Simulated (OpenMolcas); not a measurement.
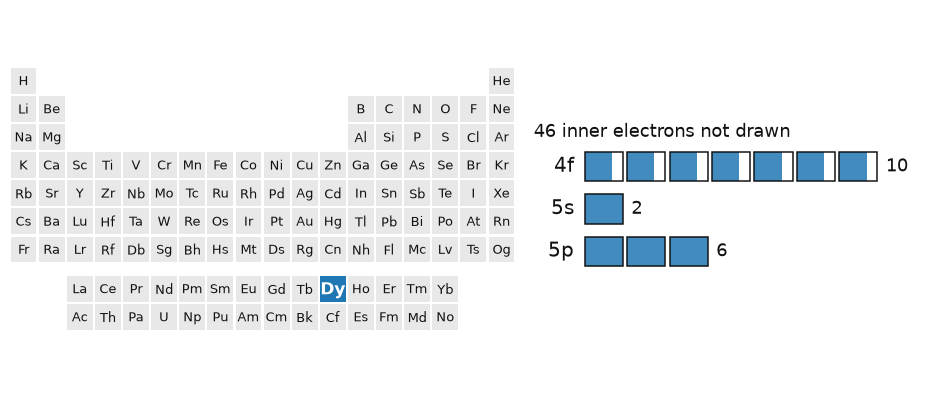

Left, the place of dysprosium in the periodic table; right, the outer shells of the leading configuration of the lowest level: a box for each of the 2l + 1 orbitals, shaded by the share of the shell that is filled, with the electron count at the right.

Run report: Dy²⁺, multiconfigurational calculation (part 1 of 2)

System: Dy²⁺, among 6 point charges of −1 e at 2.31 Å, trigonal antiprism (D3d), axial distortion 0.94, whose field is part of the energies.
Method: state-averaged CASSCF, active space 10 electrons in the shell 4f, basis ANO-RCC-VDZP, DKH2 scalar Hamiltonian, spin-orbit coupling by RASSI with atomic mean-field integrals (OpenMolcas).

### Input file
```
&GATEWAY
Coord
1

Dy 0.0 0.0 0.0
Basis=ANO-RCC-VDZP
Group=XYZ
NoMove
AngMom=0.0 0.0 0.0
AMFI
XField
3 Angstrom 0
0.000000 1.806606 1.439539 -1.000000
1.564567 -0.903303 1.439539 -1.000000
1.564567 0.903303 -1.439539 -1.000000
&SEWARD
&RASSCF
FileOrb=start.orb
Symmetry=1
Spin=5
nActEl=10 0 0
Inactive=15 12
Ras2=0 7
CIRoot=35 35 1
SDav=35
CIMx=300
Iter=120 100
PrWF=0.3
OrbListing=Nothing
MaxOrb=0
>>> COPY $Project.JobIph JOB001
&RASSCF
FileOrb=start.orb
Symmetry=1
Spin=3
nActEl=10 0 0
Inactive=15 12
Ras2=0 7
CIRoot=162 162 1
SDav=210
CIMx=300
Iter=120 100
PrWF=0.3
OrbListing=Nothing
MaxOrb=0
CIOnly
>>> COPY $Project.JobIph JOB002
&RASSCF
FileOrb=start.orb
Symmetry=1
Spin=1
nActEl=10 0 0
Inactive=15 12
Ras2=0 7
CIRoot=162 162 1
SDav=196
CIMx=300
Iter=120 100
PrWF=0.3
OrbListing=Nothing
MaxOrb=0
CIOnly
>>> COPY $Project.JobIph JOB003
&RASSI
NrOfJobIphs=3 33 106 31
1 2 3 4 5 6 7 8 9 10 11 12 13 14 15 16 17 18 19 20 21 22 23 24 25 26 27
28 29 30 31 32 33
1 2 3 4 5 6 7 8 9 10 11 12 13 14 15 16 17 18 19 20 21 22 23 24 25 26 27
28 29 30 31 32 33 34 35 36 37 38 39 40 41 42 43 44 45 46 47 48 49 50 51
52 53 54 55 56 57 58 59 60 61 62 63 64 65 66 67 68 69 70 71 72 73 74 75
76 77 78 79 80 81 82 83 84 85 86 87 88 89 90 91 92 93 94 95 96 97 98 99
100 101 102 103 104 105 106
1 2 3 4 5 6 7 8 9 10 11 12 13 14 15 16 17 18 19 20 21 22 23 24 25 26 27
28 29 30 31
IphNames
JOB001
JOB002
JOB003
EJob
SpinOrbit
DIPRint=1.0
SOCoupling=1000.0
Subsets=2
Property=9
'ANGMOM' 1 'ANGMOM' 2 'ANGMOM' 3 'MLTPL  1' 1 'MLTPL  1' 2 'MLTPL  1' 3
'AMFI' 1 'AMFI' 2 'AMFI' 3
SOProperty=3
'ANGMOM' 1 'ANGMOM' 2 'ANGMOM' 3
```

The file start.orb holds starting orbitals from an earlier step. A driver script formed the levels outside the program, from RASSI's spin-orbit matrix and the active-space energies, averaged over the components of each term or state.

Run as:
```bash
OMP_NUM_THREADS=1 MOLCAS_MEM=2252 MOLCAS_PROJECT=a pymolcas a.inp > a.log  # once for each step of the input, in one work folder
```

### Output (extracts)
```
--- SEWARD ---
Basis set label: DY.ANO-RCC...7S6P4D2F1G.

      Electronic valence basis set:
      ------------------
      Associated Effective Charge  66.000000 au
      Associated Actual Charge     66.000000 au
      Nuclear Model: Point charge

      Shell  nPrim  nBasis  Cartesian Spherical Contaminant
         s      25       7        X
         p      22       6        X
         d      15       4                 X
         f      11       2                 X
         g       4       1                 X
                  Relativistic Douglas-Kroll-Hess integrals:
                    - DKH order of Hamiltonian: 2
                    - DKH order of Properties : 0
                  Atomic mean-field integrals
--- RASSCF ---
Wave function specifications:
      -----------------------------

      Number of closed shell electrons          54
      Number of electrons in active shells      10
      Max number of holes in RAS1 space          0
      Max nr of electrons in RAS3 space          0
      Number of inactive orbitals               27
      Number of active orbitals                  7
      Number of secondary orbitals              34
      Spin quantum number                      2.0
      State symmetry                             1
Orbital specifications:
      -----------------------

      Symmetry species                           1   2
                                                ag  au
      Frozen orbitals                            0   0
      Inactive orbitals                         15  12
      Active orbitals                            0   7
      RAS1 orbitals                              0   0
      RAS2 orbitals                              0   7
      RAS3 orbitals                              0   0
      Secondary orbitals                        21  13
      Deleted orbitals                           0   0
      Number of basis functions                 36  32
      Number of CSFs                            35
      Number of root(s) required                35
      Iter CI   SX   CI       RASSCF       Energy    max ROT     max BLB   max BLB  Level Ln srch  Step   QN
          iter iter root      energy       change     param      element    value   shift minimum  type update
 Nr of preliminary CI iterations:   1
      Total energies have been shifted. Add               -12000.00 au
        1   1   12    0  -148.43189456    0.00E+00   3.09E-02   19  32 2 -1.14E-01*  0.05   0.00    SX    NO
        2   1   11    0  -148.42794182    3.95E-03* -3.52E-02   18  31 2  1.34E-01*  0.00   0.00    SX    NO
        3   1   11    0  -148.41679462    1.11E-02*  4.36E-02   19  32 2 -1.65E-01*  0.11   0.00    SX    NO
        4   1   10    0  -148.40209554    1.47E-02*  5.24E-02   19  32 2  2.05E-01*  0.00   0.00    SX    NO
        5   1   11    0  -148.38207743    2.00E-02* -3.42E-02   19  32 2 -2.38E-01*  0.17   0.45    SX   YES
        6   1   10    0  -148.44547807   -6.34E-02*  6.06E-03   14  27 2  4.68E-02*  0.00   0.84    QN   YES
        7   1   10    0  -148.44791070   -2.43E-03* -8.69E-04   19  32 2 -4.40E-03*  0.00   0.92    QN   YES
        8   1    8    0  -148.44793566   -2.50E-05* -2.20E-04   12  25 1 -1.42E-04*  0.00   0.99    QN   YES
        9   1    7    0  -148.44793577   -1.07E-07*  4.57E-05   18  24 2 -2.71E-05   0.00   0.85    QN   YES
       10   1    5    0  -148.44793577   -6.04E-09  -1.83E-06    8  24 2 -3.47E-06   0.00   1.02    QN   YES
      Convergence after 10 iterations
       11   1    5    0  -148.44793577    5.46E-12  -1.83E-06   13  25 2  3.28E-07   0.00   1.02    QN   YES
      Natural orbitals and occupation numbers for root  1
      sym 2:   1.321751   1.160883   1.000000   1.160882   1.839118   1.839117   1.678249
      Natural orbitals and occupation numbers for root  2
      sym 2:   1.786205   1.786197   1.030392   1.211785   1.211794   1.607535   1.366091
      Natural orbitals and occupation numbers for root  3
      sym 2:   1.877069   1.443405   1.430448   1.079255   1.079156   1.556745   1.533922
::    RASSCF root number  1 Total energy: -12148.52336352
::    RASSCF root number  2 Total energy: -12148.52332396
::    RASSCF root number  3 Total energy: -12148.52330726
::    RASSCF root number  4 Total energy: -12148.52330726
::    RASSCF root number  5 Total energy: -12148.52313063
::    RASSCF root number  6 Total energy: -12148.52313063
::    RASSCF root number  7 Total energy: -12148.52252157
::    RASSCF root number  8 Total energy: -12148.52246772
::    RASSCF root number  9 Total energy: -12148.52225506
::    RASSCF root number 10 Total energy: -12148.52225506
::    RASSCF root number 11 Total energy: -12148.52206069
::    RASSCF root number 12 Total energy: -12148.52206069
::    RASSCF root number 13 Total energy: -12148.52197467
::    RASSCF root number 14 Total energy: -12148.44862636
::    RASSCF root number 15 Total energy: -12148.44862635
::    RASSCF root number 16 Total energy: -12148.44852890
::    RASSCF root number 17 Total energy: -12148.44815506
::    RASSCF root number 18 Total energy: -12148.44815506
::    RASSCF root number 19 Total energy: -12148.44798702
::    RASSCF root number 20 Total energy: -12148.44694392
::    RASSCF root number 21 Total energy: -12148.44682401
::    RASSCF root number 22 Total energy: -12148.40645153
::    RASSCF root number 23 Total energy: -12148.40628483
::    RASSCF root number 24 Total energy: -12148.40628483
::    RASSCF root number 25 Total energy: -12148.40513208
::    RASSCF root number 26 Total energy: -12148.40513208
::    RASSCF root number 27 Total energy: -12148.40456313
::    RASSCF root number 28 Total energy: -12148.40456313
::    RASSCF root number 29 Total energy: -12148.40447881
::    RASSCF root number 30 Total energy: -12148.40373249
--- RASSCF ---
Wave function specifications:
      -----------------------------

      Number of closed shell electrons          54
      Number of electrons in active shells      10
      Max number of holes in RAS1 space          0
      Max nr of electrons in RAS3 space          0
      Number of inactive orbitals               27
      Number of active orbitals                  7
      Number of secondary orbitals              34
      Spin quantum number                      1.0
      State symmetry                             1
Orbital specifications:
      -----------------------

      Symmetry species                           1   2
                                                ag  au
      Frozen orbitals                            0   0
      Inactive orbitals                         15  12
      Active orbitals                            0   7
      RAS1 orbitals                              0   0
      RAS2 orbitals                              0   7
      RAS3 orbitals                              0   0
      Secondary orbitals                        21  13
      Deleted orbitals                           0   0
      Number of basis functions                 36  32
      Number of CSFs                           210
      Number of root(s) required               162
      Iter CI   SX   CI       RASSCF       Energy    max ROT     max BLB   max BLB  Level Ln srch  Step   QN
          iter iter root      energy       change     param      element    value   shift minimum  type update
 Nr of preliminary CI iterations:   1
        1   1    0    0-12148.34677671    0.00E+00   0.00E+00   19  32 2 -9.68E-03*  0.00   0.00    SX    NO
      Natural orbitals and occupation numbers for root  1
      sym 2:   1.454239   1.420409   1.428787   1.413355   1.428786   1.420409   1.434016
      Natural orbitals and occupation numbers for root  2
      sym 2:   1.448885   1.405463   1.413324   1.410536   1.439390   1.434763   1.447639
      Natural orbitals and occupation numbers for root  3
      sym 2:   1.452043   1.421129   1.435326   1.422211   1.406310   1.411261   1.451720
::    RASSCF root number  1 Total energy: -12148.43417700
::    RASSCF root number  2 Total energy: -12148.43417677
::    RASSCF root number  3 Total energy: -12148.43417677
::    RASSCF root number  4 Total energy: -12148.43416686
::    RASSCF root number  5 Total energy: -12148.43416686
::    RASSCF root number  6 Total energy: -12148.43415636
::    RASSCF root number  7 Total energy: -12148.43403772
::    RASSCF root number  8 Total energy: -12148.43402538
::    RASSCF root number  9 Total energy: -12148.43402538
::    RASSCF root number 10 Total energy: -12148.43400287
::    RASSCF root number 11 Total energy: -12148.43400287
::    RASSCF root number 12 Total energy: -12148.43396600
::    RASSCF root number 13 Total energy: -12148.43395642
::    RASSCF root number 14 Total energy: -12148.43385539
::    RASSCF root number 15 Total energy: -12148.43385539
::    RASSCF root number 16 Total energy: -12148.40985345
::    RASSCF root number 17 Total energy: -12148.40985345
::    RASSCF root number 18 Total energy: -12148.40984279
::    RASSCF root number 19 Total energy: -12148.40984279
::    RASSCF root number 20 Total energy: -12148.40964609
::    RASSCF root number 21 Total energy: -12148.40958675
::    RASSCF root number 22 Total energy: -12148.40911321
::    RASSCF root number 23 Total energy: -12148.40911321
::    RASSCF root number 24 Total energy: -12148.40872926
::    RASSCF root number 25 Total energy: -12148.40872926
::    RASSCF root number 26 Total energy: -12148.40855992
::    RASSCF root number 27 Total energy: -12148.40020826
::    RASSCF root number 28 Total energy: -12148.40020826
::    RASSCF root number 29 Total energy: -12148.39994313
::    RASSCF root number 30 Total energy: -12148.39992091
--- RASSCF ---
Wave function specifications:
      -----------------------------

      Number of closed shell electrons          54
      Number of electrons in active shells      10
      Max number of holes in RAS1 space          0
      Max nr of electrons in RAS3 space          0
      Number of inactive orbitals               27
      Number of active orbitals                  7
      Number of secondary orbitals              34
      Spin quantum number                      0.0
      State symmetry                             1
Orbital specifications:
      -----------------------

      Symmetry species                           1   2
                                                ag  au
      Frozen orbitals                            0   0
      Inactive orbitals                         15  12
      Active orbitals                            0   7
      RAS1 orbitals                              0   0
      RAS2 orbitals                              0   7
      RAS3 orbitals                              0   0
      Secondary orbitals                        21  13
      Deleted orbitals                           0   0
      Number of basis functions                 36  32
      Number of CSFs                           196
      Number of root(s) required               162
      Iter CI   SX   CI       RASSCF       Energy    max ROT     max BLB   max BLB  Level Ln srch  Step   QN
          iter iter root      energy       change     param      element    value   shift minimum  type update
 Nr of preliminary CI iterations:   1
        1   1    0    0-12148.27166411    0.00E+00   0.00E+00   19  32 2 -1.66E-02*  0.00   0.00    SX    NO
      Natural orbitals and occupation numbers for root  1
      sym 2:   1.558105   1.309987   1.048892   1.309987   1.583238   1.583237   1.606554
      Natural orbitals and occupation numbers for root  2
      sym 2:   1.495477   1.351507   1.112296   1.779550   1.272074   1.359283   1.629814
      Natural orbitals and occupation numbers for root  3
      sym 2:   1.572777   1.332676   1.262493   1.112437   1.783419   1.376267   1.559932
::    RASSCF root number  1 Total energy: -12148.38049154
::    RASSCF root number  2 Total energy: -12148.38044256
::    RASSCF root number  3 Total energy: -12148.38044256
::    RASSCF root number  4 Total energy: -12148.38031295
::    RASSCF root number  5 Total energy: -12148.38031295
::    RASSCF root number  6 Total energy: -12148.38018080
::    RASSCF root number  7 Total energy: -12148.38006919
::    RASSCF root number  8 Total energy: -12148.37992308
::    RASSCF root number  9 Total energy: -12148.37992308
::    RASSCF root number 10 Total energy: -12148.37970787
::    RASSCF root number 11 Total energy: -12148.37970787
::    RASSCF root number 12 Total energy: -12148.37945125
::    RASSCF root number 13 Total energy: -12148.37944873
::    RASSCF root number 14 Total energy: -12148.37922414
::    RASSCF root number 15 Total energy: -12148.37922414
::    RASSCF root number 16 Total energy: -12148.37895718
::    RASSCF root number 17 Total energy: -12148.37895718
::    RASSCF root number 18 Total energy: -12148.36407406
::    RASSCF root number 19 Total energy: -12148.36407406
::    RASSCF root number 20 Total energy: -12148.36399770
::    RASSCF root number 21 Total energy: -12148.36298321
::    RASSCF root number 22 Total energy: -12148.36298321
::    RASSCF root number 23 Total energy: -12148.35234256
::    RASSCF root number 24 Total energy: -12148.35194518
::    RASSCF root number 25 Total energy: -12148.35188835
::    RASSCF root number 26 Total energy: -12148.35188835
::    RASSCF root number 27 Total energy: -12148.35116961
::    RASSCF root number 28 Total energy: -12148.35116961
::    RASSCF root number 29 Total energy: -12148.35003369
::    RASSCF root number 30 Total energy: -12148.35003369
```

(Continued in part 2.) Outcome of the run: converged.

Run time: the OpenMolcas run behind this took 62 s (wall time) on one thread (processor not recorded).
